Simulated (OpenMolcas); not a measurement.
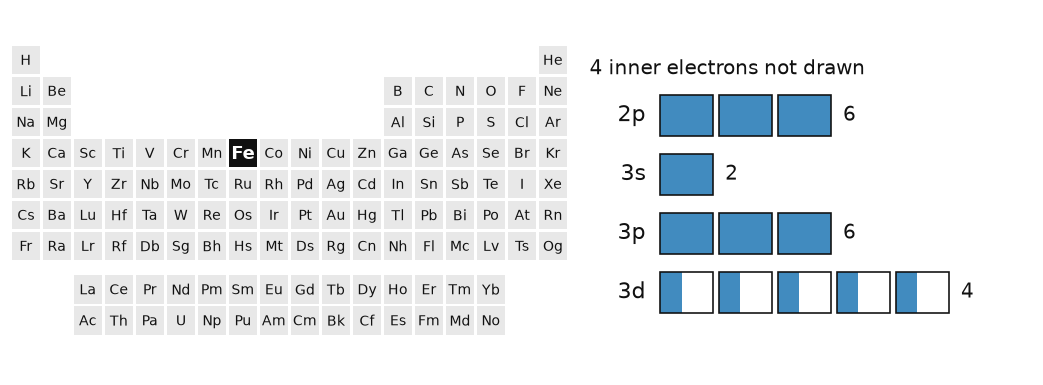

*Left, the place of iron in the periodic table; right, the outer shells of the leading configuration of the lowest level: a box for each of the 2l + 1 orbitals, shaded by the share of the shell that is filled, with the electron count at the right.*

Multiconfigurational calculation for Fe⁴⁺

- system: Fe⁴⁺, among 4 point charges of −2.5 e at 1.62 Å, tetrahedron (Td), whose field is part of the energies.
- method: state-averaged SS-CASPT2, IPEA shift 0.25, imaginary shift 0.1 hartree, closed shells 3s 3p correlated, active space 4 electrons in the shell 3d, basis ANO-RCC-VDZP, DKH2 scalar Hamiltonian, spin-orbit coupling by RASSI with atomic mean-field integrals (OpenMolcas)

Input:
```
&GATEWAY
Coord
1

Fe 0.0 0.0 0.0
Basis=ANO-RCC-VDZP
Group=NoSym
NoMove
AngMom=0.0 0.0 0.0
AMFI
XField
4 Angstrom 0
0.935307 0.935307 0.935307 -2.500000
0.935307 -0.935307 -0.935307 -2.500000
-0.935307 0.935307 -0.935307 -2.500000
-0.935307 -0.935307 0.935307 -2.500000
&SEWARD
&RASSCF
FileOrb=start.orb
Symmetry=1
Spin=5
nActEl=4 0 0
Inactive=9
Ras2=5
CIRoot=5 5 1
SDav=5
CIMx=300
Iter=120 100
PrWF=0.3
OrbListing=Nothing
MaxOrb=0
>>> COPY $Project.JobIph JOB001
&RASSCF
FileOrb=start.orb
Symmetry=1
Spin=3
nActEl=4 0 0
Inactive=9
Ras2=5
CIRoot=45 45 1
SDav=45
CIMx=300
Iter=120 100
PrWF=0.3
OrbListing=Nothing
MaxOrb=0
>>> COPY $Project.JobIph JOB002
&RASSCF
FileOrb=start.orb
Symmetry=1
Spin=1
nActEl=4 0 0
Inactive=9
Ras2=5
CIRoot=50 50 1
SDav=50
CIMx=300
Iter=120 100
PrWF=0.3
OrbListing=Nothing
MaxOrb=0
>>> COPY $Project.JobIph JOB003
&RASSI
NrOfJobIphs=3 5 45 50
1 2 3 4 5
1 2 3 4 5 6 7 8 9 10 11 12 13 14 15 16 17 18 19 20 21 22 23 24 25 26 27
28 29 30 31 32 33 34 35 36 37 38 39 40 41 42 43 44 45
1 2 3 4 5 6 7 8 9 10 11 12 13 14 15 16 17 18 19 20 21 22 23 24 25 26 27
28 29 30 31 32 33 34 35 36 37 38 39 40 41 42 43 44 45 46 47 48 49 50
IphNames
JOB001
JOB002
JOB003
EJob
SpinOrbit
DIPRint=1.0
SOCoupling=1000.0
Subsets=2
Property=9
'ANGMOM' 1 'ANGMOM' 2 'ANGMOM' 3 'MLTPL  1' 1 'MLTPL  1' 2 'MLTPL  1' 3
'AMFI' 1 'AMFI' 2 'AMFI' 3
SOProperty=3
'ANGMOM' 1 'ANGMOM' 2 'ANGMOM' 3
>>> COPY JOB001 $Project.JobIph
&CASPT2
Multistate=5 1 2 3 4 5
NoMult
Frozen=5
IPEA=0.25
Imaginary=0.1
MaxIter=60
WThr=0.0 0.3 0.05
PrWF=0.5
NoMix
>>> COPY JOB002 $Project.JobIph
&CASPT2
Multistate=45 1 2 3 4 5 6 7 8 9 10 11 12 13 14 15 16 17 18 19 20 21 22
23 24 25 26 27 28 29 30 31 32 33 34 35 36 37 38 39 40 41 42 43 44 45
NoMult
Frozen=5
IPEA=0.25
Imaginary=0.1
MaxIter=60
WThr=0.0 0.3 0.05
PrWF=0.5
NoMix
>>> COPY JOB003 $Project.JobIph
&CASPT2
Multistate=50 1 2 3 4 5 6 7 8 9 10 11 12 13 14 15 16 17 18 19 20 21 22
23 24 25 26 27 28 29 30 31 32 33 34 35 36 37 38 39 40 41 42 43 44 45 46
47 48 49 50
NoMult
Frozen=5
IPEA=0.25
Imaginary=0.1
MaxIter=60
WThr=0.0 0.3 0.05
PrWF=0.5
NoMix
```

The file start.orb holds starting orbitals from an earlier step. A driver script formed the levels outside the program, from RASSI's spin-orbit matrix and the CASPT2 energies (for multi-state variants, the effective Hamiltonian), averaged over the components of each term or state. The log and the time are those of the CASPT2 step.

Hardware: 1 thread of Arm Neoverse V2, 24 GiB of memory available, shared host.

Command:
```bash
OMP_NUM_THREADS=1 MOLCAS_MEM=1689 MOLCAS_PROJECT=a pymolcas a.inp > a.log  # once for each step of the input, in one work folder
```

Log (extracts):
```
--- CASPT2 ---
Orbital specifications:
      -----------------------

      Symmetry species                           1
                                                 a
      Frozen orbitals                            5
      Inactive orbitals                          4
      Active orbitals                            5
      Secondary orbitals                        20
      Deleted orbitals                           0
      Number of basis functions                 34
Type of calculation                        SS-CASPT2
      Fock operator                              state-specific
      IPEA shift                                 0.25
      Real shift                                 0.00
      Imaginary shift                            0.10
      The input orbitals will be transformed to quasi-canonical
Reference energy:       -1280.5808644101
      E2 (Non-variational):      -0.2329996825
      Shift correction:          -0.0000530741
      E2 (Variational):          -0.2330527566
      Total energy:           -1280.8139171666
      Residual norm:              0.0000002184
      Reference weight:           0.96806
      Contributions to the CASPT2 correlation energy
      Active & Virtual Only:         -0.0259362651
      One Inactive Excited:          -0.1156360393
      Two Inactive Excited:          -0.0914273781
Reference energy:       -1280.5808644101
      E2 (Non-variational):      -0.2330307344
      Shift correction:          -0.0000530319
      E2 (Variational):          -0.2330837663
      Total energy:           -1280.8139481763
      Residual norm:              0.0000002143
      Reference weight:           0.96805
      Contributions to the CASPT2 correlation energy
      Active & Virtual Only:         -0.0259460597
      One Inactive Excited:          -0.1156514920
      Two Inactive Excited:          -0.0914331827
::    CASPT2 Root  1     Total energy:  -1280.81391717
::    CASPT2 Root  2     Total energy:  -1280.81394818
::    CASPT2 Root  3     Total energy:  -1280.81395090
::    CASPT2 Root  4     Total energy:  -1280.79943776
::    CASPT2 Root  5     Total energy:  -1280.79936780
--- CASPT2 ---
Orbital specifications:
      -----------------------

      Symmetry species                           1
                                                 a
      Frozen orbitals                            5
      Inactive orbitals                          4
      Active orbitals                            5
      Secondary orbitals                        20
      Deleted orbitals                           0
      Number of basis functions                 34
Type of calculation                        SS-CASPT2
      Fock operator                              state-specific
      IPEA shift                                 0.25
      Real shift                                 0.00
      Imaginary shift                            0.10
      The input orbitals will be transformed to quasi-canonical
Reference energy:       -1280.4659595257
      E2 (Non-variational):      -0.2340693378
      Shift correction:          -0.0000622436
      E2 (Variational):          -0.2341315815
      Total energy:           -1280.7000911072
      Residual norm:              0.0000004138
      Reference weight:           0.96762
      Contributions to the CASPT2 correlation energy
      Active & Virtual Only:         -0.0258610838
      One Inactive Excited:          -0.1190137427
      Two Inactive Excited:          -0.0891945113
Reference energy:       -1280.4659595257
      E2 (Non-variational):      -0.2340217996
      Shift correction:          -0.0000619951
      E2 (Variational):          -0.2340837947
      Total energy:           -1280.7000433204
      Residual norm:              0.0000004079
      Reference weight:           0.96764
      Contributions to the CASPT2 correlation energy
      Active & Virtual Only:         -0.0258480144
      One Inactive Excited:          -0.1189894323
      Two Inactive Excited:          -0.0891843530
::    CASPT2 Root  1     Total energy:  -1280.70009111
::    CASPT2 Root  2     Total energy:  -1280.70004332
::    CASPT2 Root  3     Total energy:  -1280.70004123
::    CASPT2 Root  4     Total energy:  -1280.69580682
::    CASPT2 Root  5     Total energy:  -1280.69523076
::    CASPT2 Root  6     Total energy:  -1280.69505664
::    CASPT2 Root  7     Total energy:  -1280.69100025
::    CASPT2 Root  8     Total energy:  -1280.69102449
::    CASPT2 Root  9     Total energy:  -1280.69081654
::    CASPT2 Root 10     Total energy:  -1280.68504961
::    CASPT2 Root 11     Total energy:  -1280.68501949
::    CASPT2 Root 12     Total energy:  -1280.68716173
::    CASPT2 Root 13     Total energy:  -1280.68718199
::    CASPT2 Root 14     Total energy:  -1280.68717994
::    CASPT2 Root 15     Total energy:  -1280.68233328
::    CASPT2 Root 16     Total energy:  -1280.68231414
::    CASPT2 Root 17     Total energy:  -1280.68233233
::    CASPT2 Root 18     Total energy:  -1280.67356940
::    CASPT2 Root 19     Total energy:  -1280.67426893
::    CASPT2 Root 20     Total energy:  -1280.67343426
::    CASPT2 Root 21     Total energy:  -1280.67613498
::    CASPT2 Root 22     Total energy:  -1280.67267786
::    CASPT2 Root 23     Total energy:  -1280.67267294
::    CASPT2 Root 24     Total energy:  -1280.67264202
::    CASPT2 Root 25     Total energy:  -1280.66528776
::    CASPT2 Root 26     Total energy:  -1280.66503193
::    CASPT2 Root 27     Total energy:  -1280.65771064
::    CASPT2 Root 28     Total energy:  -1280.65543998
::    CASPT2 Root 29     Total energy:  -1280.65543632
::    CASPT2 Root 30     Total energy:  -1280.65546754
--- CASPT2 ---
Orbital specifications:
      -----------------------

      Symmetry species                           1
                                                 a
      Frozen orbitals                            5
      Inactive orbitals                          4
      Active orbitals                            5
      Secondary orbitals                        20
      Deleted orbitals                           0
      Number of basis functions                 34
Type of calculation                        SS-CASPT2
      Fock operator                              state-specific
      IPEA shift                                 0.25
      Real shift                                 0.00
      Imaginary shift                            0.10
      The input orbitals will be transformed to quasi-canonical
Reference energy:       -1280.4174764363
      E2 (Non-variational):      -0.2331094813
      Shift correction:          -0.0000488570
      E2 (Variational):          -0.2331583383
      Total energy:           -1280.6506347746
      Residual norm:              0.0000000443
      Reference weight:           0.96917
      Contributions to the CASPT2 correlation energy
      Active & Virtual Only:         -0.0249885975
      One Inactive Excited:          -0.1196447052
      Two Inactive Excited:          -0.0884761786
Reference energy:       -1280.4087051492
      E2 (Non-variational):      -0.2354069045
      Shift correction:          -0.0000554566
      E2 (Variational):          -0.2354623610
      Total energy:           -1280.6441675102
      Residual norm:              0.0000001460
      Reference weight:           0.96794
      Contributions to the CASPT2 correlation energy
      Active & Virtual Only:         -0.0244460653
      One Inactive Excited:          -0.1246211113
      Two Inactive Excited:          -0.0863397279
::    CASPT2 Root  1     Total energy:  -1280.65063477
::    CASPT2 Root  2     Total energy:  -1280.64416751
::    CASPT2 Root  3     Total energy:  -1280.64423423
::    CASPT2 Root  4     Total energy:  -1280.64488716
::    CASPT2 Root  5     Total energy:  -1280.63601846
::    CASPT2 Root  6     Total energy:  -1280.63589878
::    CASPT2 Root  7     Total energy:  -1280.63581045
::    CASPT2 Root  8     Total energy:  -1280.63493433
::    CASPT2 Root  9     Total energy:  -1280.63494767
::    CASPT2 Root 10     Total energy:  -1280.62564262
::    CASPT2 Root 11     Total energy:  -1280.63625683
::    CASPT2 Root 12     Total energy:  -1280.62569313
::    CASPT2 Root 13     Total energy:  -1280.62547199
::    CASPT2 Root 14     Total energy:  -1280.62480808
::    CASPT2 Root 15     Total energy:  -1280.63262676
::    CASPT2 Root 16     Total energy:  -1280.63291033
::    CASPT2 Root 17     Total energy:  -1280.63277625
::    CASPT2 Root 18     Total energy:  -1280.62193752
::    CASPT2 Root 19     Total energy:  -1280.62161569
::    CASPT2 Root 20     Total energy:  -1280.61974814
::    CASPT2 Root 21     Total energy:  -1280.61985610
::    CASPT2 Root 22     Total energy:  -1280.61976018
::    CASPT2 Root 23     Total energy:  -1280.61711313
::    CASPT2 Root 24     Total energy:  -1280.59389912
::    CASPT2 Root 25     Total energy:  -1280.59420171
::    CASPT2 Root 26     Total energy:  -1280.59410396
::    CASPT2 Root 27     Total energy:  -1280.57733762
::    CASPT2 Root 28     Total energy:  -1280.57714873
::    CASPT2 Root 29     Total energy:  -1280.56068835
::    CASPT2 Root 30     Total energy:  -1280.55610726
```

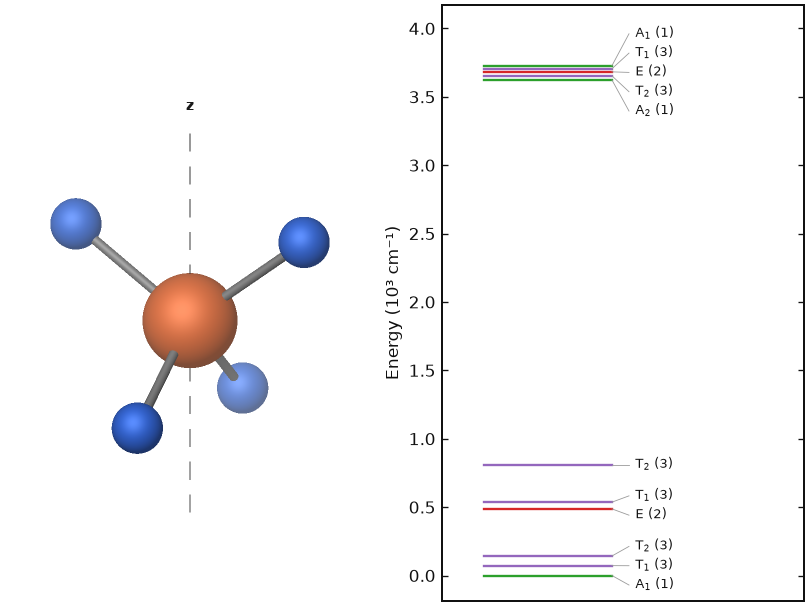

*Fe⁴⁺ (3d⁴) among 4 point charges of −2.5 e at 1.62 Å, arranged as: tetrahedron (Td), with its levels. Labels give the representation in O, Td, D4 or D3 as the site allows (double group for half-integer spin) where it could be assigned and, in brackets, the degeneracy; spin-free states, where drawn, share the zero of the spin-orbit levels.*

The ground level is A₁, non-degenerate, 100 % from states of spin multiplicity 5. The next level lies at 72 cm⁻¹ (T₁).

Summary:

```tsv
quantity	value
outcome	converged
energy of the lowest spin-free term	−1280.81394 hartree
energy of the lowest spin-orbit level	−1280.81602 hartree
CASPT2 correlation energy	−0.2331 hartree
largest spread among components of a term	194.2 cm⁻¹
lowest reference weight	0.955
wall time	6.8 s
```

Remarks:

The components of ¹T2, which symmetry makes degenerate, are split by 194 cm⁻¹ in CASPT2, and those of 12 more by over 50 cm⁻¹. This is an artefact; the levels of such states rest on averages and are uncertain by about as much. Caveats: point charges lack covalency, field too small at true ligand charges.
